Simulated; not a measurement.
# Magnetic state of EuZn2Sb2 from several starts

A self-consistent run ends on one state, which hangs on the start. Several orders of EuZn2Sb2 are therefore started and their energies compared.

Method: PBEsol with U = 6 eV on Eu f; plane-wave spin-polarised DFT, collinear, default PAW files, self-consistent single point.

Experimental background.

For EuZn2Sb2, trigonal (single crystal grown from Zn-Sb flux, 1.72 K), “Observation of paramagnetic spin-degeneracy lifting in EuZn2Sb2” (2024, arxiv:2407.14481) gives, by SQUID magnetisation: moment (saturated moment per Eu, field in ab plane above 3.4 T) 6.59 μB [field-polarised saturation moment converted from 70 emu/g, not the zero-field ordered …].

Most raw output is cut from this account.

### Step 1. The structure

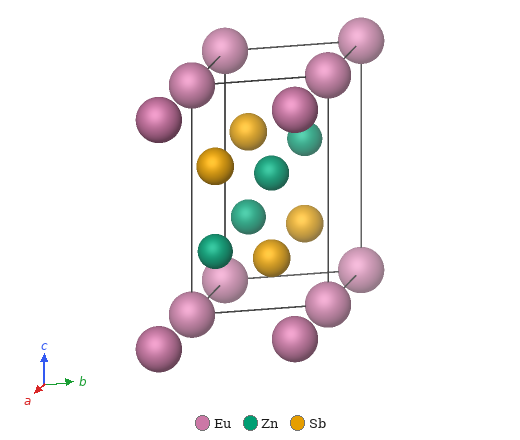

Start, viewed slightly off an axis; europium pink, zinc teal, antimony orange. 2×1×1 cells are drawn. Some periodic images of atoms are drawn too.

### Step 2. Start 1: ferro +

The density is converged from the given moments; the state reached depends on that start.

All moments start parallel, the simplest order.

input.yaml

```yaml
crystal:
  lattice:
    - [4.5108652591, 0.0, 0.0]
    - [-2.2554326296, 3.9065239075, 0.0]
    - [0.0, 0.0, 7.52254615]
  atoms:
    - { symbol: Eu, position: [0.0, 0.0, 0.0], spin: 7.0 }
    - { symbol: Zn, position: [0.66666667, 0.33333333, 0.36150299] }
    - { symbol: Zn, position: [0.33333333, 0.66666667, 0.63849701] }
    - { symbol: Sb, position: [0.66666667, 0.33333333, 0.73257433] }
    - { symbol: Sb, position: [0.33333333, 0.66666667, 0.26742567] }
magnetization:
  spin_polarized: true
kpoints:
  mp_grid: { grid: [10, 10, 6] }
hamiltonian:
  xc: pbesol
  hubbard: { sites: [{ species: Eu, l: f, u_eff: 6.0 }] }
scf:
  occupations: { method: fermi_dirac, width: 0.05 }
  lower_state_search: "off"
checkpoint:
  write: ground.run
  compress: false
  write_wavefunctions: false
  write_every: 100000
```

On the command line:

```
$ dft run input.yaml --threads 4 --pin off --max-ram 8192MiB --backend cpu --events-out ev --progress --plain --runs-dir out
```

Elapsed: 29 s, on 4 threads of Arm Neoverse V2, shared host; peak memory 1.1 GiB; 1.8 min of CPU time.

Site moment by atom:

| atom | site moment (μB) |
| --- | --- |
| Eu1 | 6.93 |
| Zn2 | -0.01 |
| Zn3 | -0.01 |
| Sb4 | -0.02 |
| Sb5 | -0.02 |

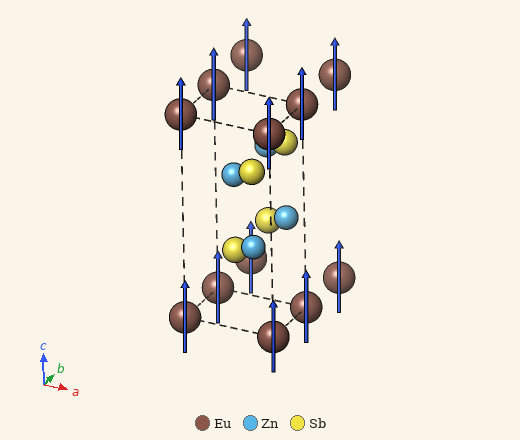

Site moment as arrows, the longest 6.93 μB. Up and down stand for the sign. Arrows give size and sign along the axis of quantisation, drawn up and down the page. 1×2×1 cells are drawn. Some periodic images of atoms are drawn too.

The run ends ferromagnetic, with moments up to 6.93 μB.

### Step 3. Order 2, typed as antiferro q=(0,1/2,0) +−

Wavevectors q are in fractions of the reciprocal vectors of the first cell as typed.

Now an order with opposed moments, at the same cutoff and smearing.

The cell is doubled to 10 atoms to hold this order.

input.yaml, the sections that differ from step 2:

```yaml
crystal:
  lattice:
    - [4.5108652591, 0.0, 0.0]
    - [-4.5108652592, 7.813047815, 0.0]
    - [0.0, 0.0, 7.52254615]
  atoms:
    - { symbol: Eu, position: [0.0, 0.0, 0.0], spin: 7.0 }
    - { symbol: Eu, position: [0.0, 0.5, 0.0], spin: -7.0 }
    - { symbol: Zn, position: [0.66666667, 0.166666665, 0.36150299] }
    - { symbol: Zn, position: [0.66666667, 0.666666665, 0.36150299] }
    - { symbol: Zn, position: [0.33333333, 0.333333335, 0.63849701] }
    - { symbol: Zn, position: [0.33333333, 0.833333335, 0.63849701] }
    - { symbol: Sb, position: [0.66666667, 0.166666665, 0.73257433] }
    - { symbol: Sb, position: [0.66666667, 0.666666665, 0.73257433] }
    - { symbol: Sb, position: [0.33333333, 0.333333335, 0.26742567] }
    - { symbol: Sb, position: [0.33333333, 0.833333335, 0.26742567] }
kpoints:
  mp_grid: { grid: [10, 5, 6] }
# magnetization, hamiltonian, scf, checkpoint: as in step 2
```

It took 69 s on 4 threads; peak memory 3.5 GiB; 4.5 min of CPU time.

Site moment by atom:

| atom | site moment (μB) |
| --- | --- |
| Eu1 | 6.94 |
| Eu2 | -6.94 |
| Zn3 | 0.00 |
| Zn4 | 0.00 |
| Zn5 | 0.00 |
| Zn6 | 0.00 |
| Sb7 | 0.00 |
| Sb8 | 0.00 |
| Sb9 | 0.00 |
| Sb10 | 0.00 |

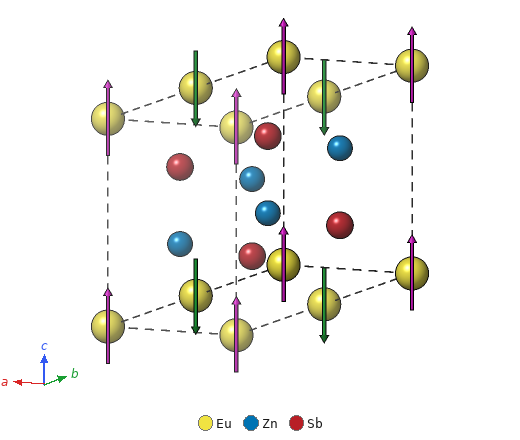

Site moment as arrows, the longest 6.94 μB. Up and down stand for the sign. Arrows give size and sign along the axis of quantisation, drawn up and down the page. The two directions have two colours. Some periodic images of atoms are drawn too.

The run ends antiferromagnetic, with moments up to 6.94 μB, 0.0878 meV an atom above the first run in free energy.

### Step 4. Energies of the orders

Lowest of the starts tried; no proof of the ground state. Ranking, by row:

| typed order | final state | order kept | energy over the lowest (meV an atom) | energy (meV a magnetic atom) | largest moment (μB) | net moment (μB a cell) | atoms |
| --- | --- | --- | --- | --- | --- | --- | --- |
| ferro + | ferromagnetic | yes | 0 | 0 | 6.931 | 6.996 | 5 |
| antiferro q=(0,1/2,0) +- | antiferromagnetic | yes | 0.088 | 0.439 | 6.937 | 0 | 10 |

### Step 5. What came out

* lowest state found: ferromagnetic (typed ferro +)
* largest site moment in that state: 6.93 μB
* net moment a cell in that state: 7 μB
* next state: antiferromagnetic, 0.439 meV a magnetic atom higher

What this shows: Of the runs that finished, the ferromagnetic state from the start «ferro +» lies lowest, with moments up to 6.93 μB, 0.44 meV a magnetic atom below the next, an antiferromagnetic state. The two lowest states lie so close that the mesh, the functional or spin–orbit coupling could swap them. The moments on Eu change by no more than 1 % between the orders, so they keep their size. These are free energies at a smearing of 0.05 eV; extrapolated to zero width the step to the next state is 0.335 meV a magnetic atom.

What this leaves open: Only free energies at a smearing of 0.05 eV are compared; with states at the Fermi level the differences shift at zero width. Only 2 distinct collinear end states were compared; further patterns, canted and longer-period orders are not in the ranking. Computed site moments are spin alone, and a bulk measurement is set against the net moment of the parallel state; measured ones hold the orbital part as well. The cell is a computed entry of a database, at its computed volume; whether it is the phase that this substance takes at low temperature was not checked, so the results belong to this structure alone. The program's own search for lower states was off in the run that this rests on. The 4f shell is half filled, so it carries no orbital moment to first order.

Computed beside measured:

| quantity | measured | PBEsol with U = 6 eV on Eu f |
| --- | --- | --- |
| moment (net of the parallel state, a Eu) (μB) | 6.59 | 7.00 (+6.2 %) |

Measured values from arxiv:2407.14481 (2024).

Verdict: The moment is off by +6.2 %. No cell relaxation is part of this session.

[Logs and program files are shortened in this print: banners, set-up blocks, solver, clock and traceback lines can be left out without a mark of their own.]

[Logs are printed without paths, hosts, clocks, repeated set-up lines and the standing remarks that a program may print on its own settings, such as how far it seeks lower states.]

[Hosts, paths, dates, database ids (printed as entryN), source tags and the programs' standing remarks are cut or masked in the printed files.]

[Where a cell is said to come from a database of computed structures, the database is the Materials Project.]
